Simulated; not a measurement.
C$_{3}$H$_{6}$BNO: molecular dynamics (part 1 of 2)

The run: molecular dynamics of C$_{3}$H$_{6}$BNO, SMILES CB(C)N=C=O. Method and program: RKS BLYP-d3bjatm/6-31G*.

The geometry comes from this level: PBE0-D4/def2-TZVP. Figures and captions count atoms from 1; the log counts them from 0 in places.

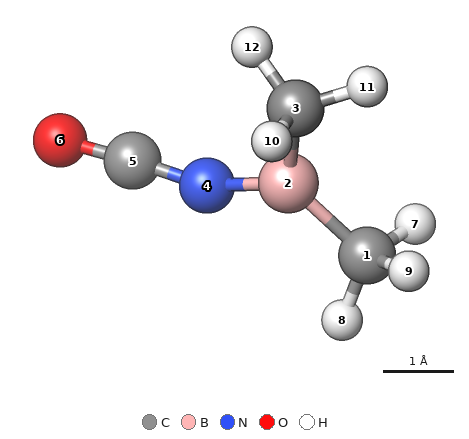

Fig. 1: The input geometry (ball-and-stick view, seen at a tilt; atoms are numbered from 1 in the order of the input). Bond lengths as drawn: B–C 1.56 to 1.57 Å, B–N 1.43 Å, C–H 1.09 to 1.10 Å, C–N 1.19 Å and C–O 1.17 Å.

## Summary

| quantity | value |
| --- | --- |
| outcome | finished |
| mean temperature over the second half | 342 K |
| trajectory | 20 steps, 10 fs |
| ensemble | nve |
| temperature in the input | 700 K |
| time step | 0.5 fs |
| potential energy (last step) | −7420.9911 eV |
| mean-field energy (last step) | −7420.5229 eV |
| dispersion energy (last step) | −0.4682 eV |
| SCF solution under orbital rotations (last step) | stable |
| largest force (length of the vector) (last step) | 5.908 eV/Å |
| dipole moment (last step) | 2.27 D |
| hardware | 4 threads of Arm Neoverse V2, 23 GiB of memory available, shared host |
| wall time | 17 s (CPU time 63 s) |
| peak memory | 0.49 GiB |

## Remarks

So short a trajectory is not equilibrated.

## Input file
```yaml
crystal:
  periodic: [false, false, false]
  atoms:
    - {symbol: C, position_ang: [-0.348458, -1.637681, -0.061884]}
    - {symbol: B, position_ang: [-0.039614, -0.106788, 0.007119]}
    - {symbol: C, position_ang: [1.410387, 0.465918, -0.144504]}
    - {symbol: N, position_ang: [-1.130626, 0.794483, 0.216782]}
    - {symbol: C, position_ang: [-1.657447, 1.859164, 0.343374]}
    - {symbol: O, position_ang: [-2.239606, 2.859719, 0.475932]}
    - {symbol: H, position_ang: [-0.547766, -1.884846, -1.114365]}
    - {symbol: H, position_ang: [-1.237442, -1.929684, 0.499856]}
    - {symbol: H, position_ang: [0.498657, -2.257357, 0.240029]}
    - {symbol: H, position_ang: [1.886699, 0.421919, 0.844896]}
    - {symbol: H, position_ang: [2.032163, -0.146546, -0.802302]}
    - {symbol: H, position_ang: [1.450055, 1.506498, -0.470932]}
basis:
  gaussian: {orbitals: "6-31G*"}
hamiltonian: {xc: {name: BLYP}, dispersion: d3bjatm}
md: {timestep: 0.5 fs, n_steps: 20, ensemble: nve, temperature: 700, initial_velocities: maxwell_boltzmann, seed: 601}
```

Run as:
```bash
dft run in.yaml --threads 4 --pin off --events-out ev --progress --plain --max-ram 10444MiB
```

## What the program printed
```
Functional definition: BLYP
  name "BLYP"
  cite "Becke, Phys. Rev. A 38, 3098 (1988) doi:10.1103/PhysRevA.38.3098"
  cite "Lee, Yang & Parr, Phys. Rev. B 37, 785 (1988) doi:10.1103/PhysRevB.37.785"
  parameter beta = 0.0042
  parameter a = 0.04918
  parameter b = 0.132
  parameter c = 0.2533
  parameter d = 0.349
  exchange = b88_x(beta = beta)
  correlation = lyp_c(a = a, b = b, c = c, d = d)
1213 factors; their error is unknown
mean field evaluation 1: about -7405.1942 eV, gradient 8.7e1 eV
mean field evaluation 2: about -7382.5069 eV, gradient 1.3e2 eV
mean field evaluation 4: about -7420.5376 eV, gradient 1.6e1 eV
mean field evaluation 8: about -7420.9932 eV, gradient 1.1e-1 eV
mean field evaluation 16: about -7420.9232 eV, gradient 2.2e-3 eV
mean field -7420.92318453 eV, -272.7138969492 hartree, gradient 2.7e-5 eV, S^2 0.000000; 0 other end points of the search recorded, 0 dependent functions left out
the calculation of the forces begins
reference -7420.92344596 eV, -272.7139065563 hartree; 22, 22 occupied and 80, 80 virtual orbitals, 1213 factors
md step     0: t =     0.00 fs  T =   700.0 K  F+E_penalty+E_count = -7421.39368558 eV  E_kin = 0.904820 eV  conserved = -7420.48886559 eV  (30 SCF iters)
these checks for a lower state are left out or cut short: starts, cluster_reference, orbital_swaps, neighbouring_geometries, increment
1213 factors; their error is unknown
mean field -7420.87568058 eV, -272.7121512110 hartree, gradient 2.5e-5 eV, S^2 0.000000; 0 other end points of the search recorded, 0 dependent functions left out
[... from here on the field's lines of each further geometry are left out, up to the last ...]
md step     1: t =     0.50 fs  T =   664.1 K  F+E_penalty+E_count = -7421.34659108 eV  E_kin = 0.858426 eV  conserved = -7420.48816535 eV  (32 SCF iters, 3 dispersion substeps)
md step     2: t =     1.00 fs  T =   592.1 K  F+E_penalty+E_count = -7421.25177143 eV  E_kin = 0.765343 eV  conserved = -7420.48642844 eV  (32 SCF iters, 3 dispersion substeps)
md step     3: t =     1.50 fs  T =   504.7 K  F+E_penalty+E_count = -7421.13657599 eV  E_kin = 0.652320 eV  conserved = -7420.48425553 eV  (31 SCF iters, 3 dispersion substeps)
md step     4: t =     2.00 fs  T =   427.1 K  F+E_penalty+E_count = -7421.03467327 eV  E_kin = 0.552125 eV  conserved = -7420.48254817 eV  (32 SCF iters, 3 dispersion substeps)
md step     5: t =     2.50 fs  T =   379.4 K  F+E_penalty+E_count = -7420.97241864 eV  E_kin = 0.490402 eV  conserved = -7420.48201623 eV  (31 SCF iters, 3 dispersion substeps)
md step     6: t =     3.00 fs  T =   367.9 K  F+E_penalty+E_count = -7420.95823294 eV  E_kin = 0.475507 eV  conserved = -7420.48272637 eV  (31 SCF iters, 3 dispersion substeps)
md step     7: t =     3.50 fs  T =   384.7 K  F+E_penalty+E_count = -7420.98143404 eV  E_kin = 0.497311 eV  conserved = -7420.48412255 eV  (31 SCF iters, 3 dispersion substeps)
md step     8: t =     4.00 fs  T =   413.8 K  F+E_penalty+E_count = -7421.02029736 eV  E_kin = 0.534819 eV  conserved = -7420.48547875 eV  (32 SCF iters, 3 dispersion substeps)
md step     9: t =     4.50 fs  T =   438.4 K  F+E_penalty+E_count = -7421.05296149 eV  E_kin = 0.566630 eV  conserved = -7420.48633148 eV  (32 SCF iters, 3 dispersion substeps)
md step    10: t =     5.00 fs  T =   447.3 K  F+E_penalty+E_count = -7421.06481774 eV  E_kin = 0.578232 eV  conserved = -7420.48658611 eV  (32 SCF iters, 3 dispersion substeps)
md step    11: t =     5.50 fs  T =   436.4 K  F+E_penalty+E_count = -7421.05049590 eV  E_kin = 0.564124 eV  conserved = -7420.48637167 eV  (32 SCF iters, 3 dispersion substeps)
md step    12: t =     6.00 fs  T =   407.3 K  F+E_penalty+E_count = -7421.01230753 eV  E_kin = 0.526450 eV  conserved = -7420.48585795 eV  (32 SCF iters, 3 dispersion substeps)
md step    13: t =     6.50 fs  T =   365.6 K  F+E_penalty+E_count = -7420.95778077 eV  E_kin = 0.472618 eV  conserved = -7420.48516261 eV  (32 SCF iters, 3 dispersion substeps)
md step    14: t =     7.00 fs  T =   319.8 K  F+E_penalty+E_count = -7420.89774475 eV  E_kin = 0.413387 eV  conserved = -7420.48435801 eV  (32 SCF iters, 3 dispersion substeps)
md step    15: t =     7.50 fs  T =   279.6 K  F+E_penalty+E_count = -7420.84496002 eV  E_kin = 0.361425 eV  conserved = -7420.48353509 eV  (32 SCF iters, 3 dispersion substeps)
md step    16: t =     8.00 fs  T =   255.0 K  F+E_penalty+E_count = -7420.81243985 eV  E_kin = 0.329580 eV  conserved = -7420.48285988 eV  (32 SCF iters, 3 dispersion substeps)
md step    17: t =     8.50 fs  T =   253.9 K  F+E_penalty+E_count = -7420.81071311 eV  E_kin = 0.328152 eV  conserved = -7420.48256124 eV  (34 SCF iters, 3 dispersion substeps)
md step    18: t =     9.00 fs  T =   279.6 K  F+E_penalty+E_count = -7420.84428806 eV  E_kin = 0.361457 eV  conserved = -7420.48283082 eV  (30 SCF iters, 3 dispersion substeps)
md step    19: t =     9.50 fs  T =   328.9 K  F+E_penalty+E_count = -7420.90882041 eV  E_kin = 0.425126 eV  conserved = -7420.48369483 eV  (33 SCF iters, 3 dispersion substeps)
the calculation of the forces begins
reference -7420.52294471 eV, -272.6991884069 hartree; 22, 22 occupied and 80, 80 virtual orbitals, 1213 factors
1213 factors; their error is unknown
mean field evaluation 192: about -7420.5945 eV, gradient 1.3e-1 eV
mean field -7420.52267630 eV, -272.6991785433 hartree, gradient 1.4e-5 eV, S^2 0.000000; 1 other end points of the search recorded, 0 dependent functions left out
the calculation of the forces begins
reference -7420.52294471 eV, -272.6991884069 hartree; 22, 22 occupied and 80, 80 virtual orbitals, 1213 factors
md step    20: t =    10.00 fs  T =   391.4 K  F+E_penalty+E_count = -7420.99085038 eV  E_kin = 0.505894 eV  conserved = -7420.48495663 eV  (30 SCF iters, 3 dispersion substeps)
```

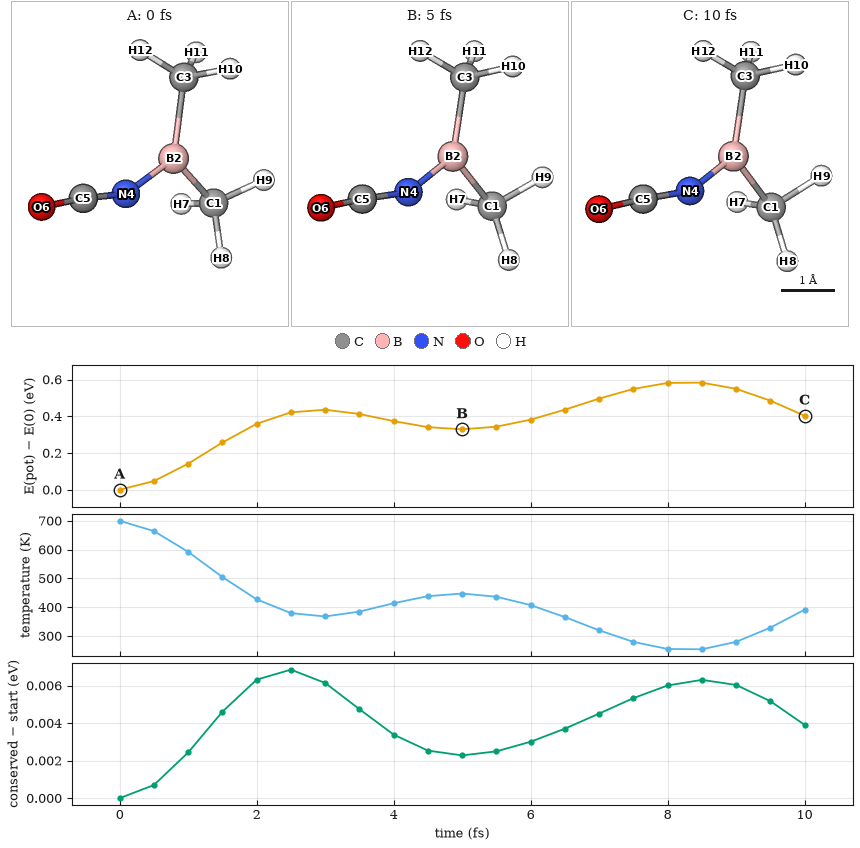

Fig. 2: Frames of the molecular dynamics (ball-and-stick, seen at a tilt) above the curves, on which the letters mark them. The trajectory kept here has 21 frames over 10 fs. The temperature starts at 700 K, ranges from 254 to 700 K and averages 342 K over the second half. The potential energy ends 0.403 eV above its first value. The conserved quantity stays within 0.0068 eV. After an unweighted best fit of the last frame on the first, the root-mean-square displacement is 0.10 Å.

```
Total energy: -7420.99111879 eV, -272.7163934869 hartree
Atom 0 at    -0.437600    -1.642892    -0.080594 Å, force     2.785046     0.406217    -0.427879 eV/Å
Atom 1 at    -0.004923    -0.072069     0.008680 Å, force    -0.736767    -2.180939     0.290433 eV/Å
Atom 2 at     1.452925     0.446979    -0.155375 Å, force     0.017939     0.067530     1.617395 eV/Å
Atom 3 at    -1.052832     0.806461     0.294624 Å, force     0.237849    -0.726783    -0.155912 eV/Å
Atom 4 at    -1.665115     1.822525     0.310455 Å, force    -2.707412     5.138409     1.082423 eV/Å
Atom 5 at    -2.300218     2.873678     0.457852 Å, force     1.465464    -2.875223    -0.665143 eV/Å
Atom 6 at    -0.545497    -1.837115    -1.193998 Å, force    -0.146392    -0.242880     0.883193 eV/Å
Atom 7 at    -1.235108    -2.077333     0.531916 Å, force    -0.348950     0.344872    -0.201820 eV/Å
Atom 8 at     0.545430    -2.141424     0.240907 Å, force    -1.065150    -0.090600    -0.526300 eV/Å
Atom 9 at     2.012610     0.329808     0.832005 Å, force    -0.479741     0.020028    -0.774709 eV/Å
Atom 10 at     1.999621    -0.096959    -0.887520 Å, force     0.796368    -0.722508    -0.905798 eV/Å
Atom 11 at     1.460990     1.497020    -0.392851 Å, force     0.181746     0.861878    -0.215883 eV/Å
Dipole moment:     0.347704    -0.307960    -0.088517 e Å
```

## Trajectory as extended XYZ (Å, eV, eV/Å), 17 of the 21 frames kept, from step=0 to step=20
```
12
Properties=species:S:1:pos:R:3:forces:R:3 step=0 time_fs=0.0 energy=-7421.39369 temperature=700.0
C    -0.3485   -1.6377   -0.0619   -0.0056  -0.0150   0.0079
B    -0.0396   -0.1068    0.0071   -0.0699   0.0267   0.0113
C     1.4104    0.4659   -0.1445    0.0047   0.0066  -0.0076
N    -1.1306    0.7945    0.2168    0.6635  -1.6338  -0.1696
C    -1.6574    1.8592    0.3434    0.4629  -0.4090  -0.0931
O    -2.2396    2.8597    0.4759   -1.3955   2.3117   0.3161
H    -0.5478   -1.8848   -1.1144   -0.0634  -0.1041  -0.3198
H    -1.2374   -1.9297    0.4999   -0.2807  -0.1194   0.1807
H     0.4987   -2.2574    0.2400    0.2648  -0.2163   0.1025
H     1.8867    0.4219    0.8449    0.1724  -0.0057   0.2976
H     2.0322   -0.1465   -0.8023    0.2134  -0.1827  -0.2151
H     1.4501    1.5065   -0.4709    0.0333   0.3411  -0.1109
12
Properties=species:S:1:pos:R:3:forces:R:3 step=1 time_fs=0.5 energy=-7421.34659 temperature=664.1
C    -0.3541   -1.6406   -0.0642   -0.2341   0.7125   0.3344
B    -0.0361   -0.1017    0.0066   -0.2442  -0.2745   0.0616
C     1.4110    0.4642   -0.1425    0.1318   0.0881  -0.9008
N    -1.1254    0.7939    0.2206    0.2678  -0.9702  -0.1004
C    -1.6615    1.8622    0.3420    1.1829  -1.5985  -0.2222
O    -2.2400    2.8564    0.4746   -1.7999   2.9414   0.3870
H    -0.5404   -1.8685   -1.1075   -0.1933  -0.2912  -0.7639
H    -1.2300   -1.9421    0.5105   -0.3689  -0.0728   0.1203
H     0.4849   -2.2330    0.2419    0.8466  -0.6607   0.2409
H     1.8852    0.4187    0.8281    0.4332  -0.0401   0.8229
H     2.0388   -0.1538   -0.8155   -0.0696   0.1076   0.0704
H     1.4471    1.5147   -0.4677    0.0477   0.0586  -0.0502
12
Properties=species:S:1:pos:R:3:forces:R:3 step=2 time_fs=1.0 energy=-7421.25177 temperature=592.1
C    -0.3597   -1.6433   -0.0665   -0.4917   1.3603   0.6490
B    -0.0327   -0.0967    0.0062   -0.4081  -0.5655   0.1091
C     1.4116    0.4624   -0.1406    0.2278   0.1921  -1.7357
N    -1.1201    0.7931    0.2245   -0.1214  -0.3377  -0.0384
C    -1.6653    1.8649    0.3406    1.8556  -2.6911  -0.3349
O    -2.2406    2.8535    0.4734   -2.1701   3.5120   0.4511
H    -0.5334   -1.8529   -1.1024   -0.3066  -0.4598  -1.1722
H    -1.2234   -1.9548    0.5214   -0.4250  -0.0194   0.0392
H     0.4732   -2.2102    0.2444    1.4066  -1.0661   0.3769
H     1.8848    0.4154    0.8132    0.6871  -0.0748   1.3196
H     2.0453   -0.1609   -0.8286   -0.3185   0.3629   0.3284
H     1.4443    1.5230   -0.4647    0.0642  -0.2129   0.0080
12
Properties=species:S:1:pos:R:3:forces:R:3 step=4 time_fs=2.0 energy=-7421.03467 temperature=427.1
C    -0.3714   -1.6478   -0.0706   -0.7802   2.1640   1.1298
B    -0.0261   -0.0871    0.0053   -0.6954  -1.1055   0.1951
C     1.4129    0.4590   -0.1381    0.4261   0.4157  -2.8808
N    -1.1096    0.7915    0.2321   -0.8090   0.7324   0.0550
C    -1.6716    1.8684    0.3376    2.8907  -4.3124  -0.4775
O    -2.2429    2.8495    0.4711   -2.6997   4.2973   0.5341
H    -0.5220   -1.8253   -1.1014   -0.4452  -0.6987  -1.6466
H    -1.2133   -1.9801    0.5432   -0.4482   0.1023  -0.1739
H     0.4610   -2.1730    0.2523    2.1096  -1.5449   0.5117
H     1.8893    0.4083    0.7940    1.0219  -0.1289   1.9430
H     2.0555   -0.1718   -0.8519   -0.6734   0.7281   0.7114
H     1.4392    1.5375   -0.4583    0.1029  -0.6493   0.0986
```
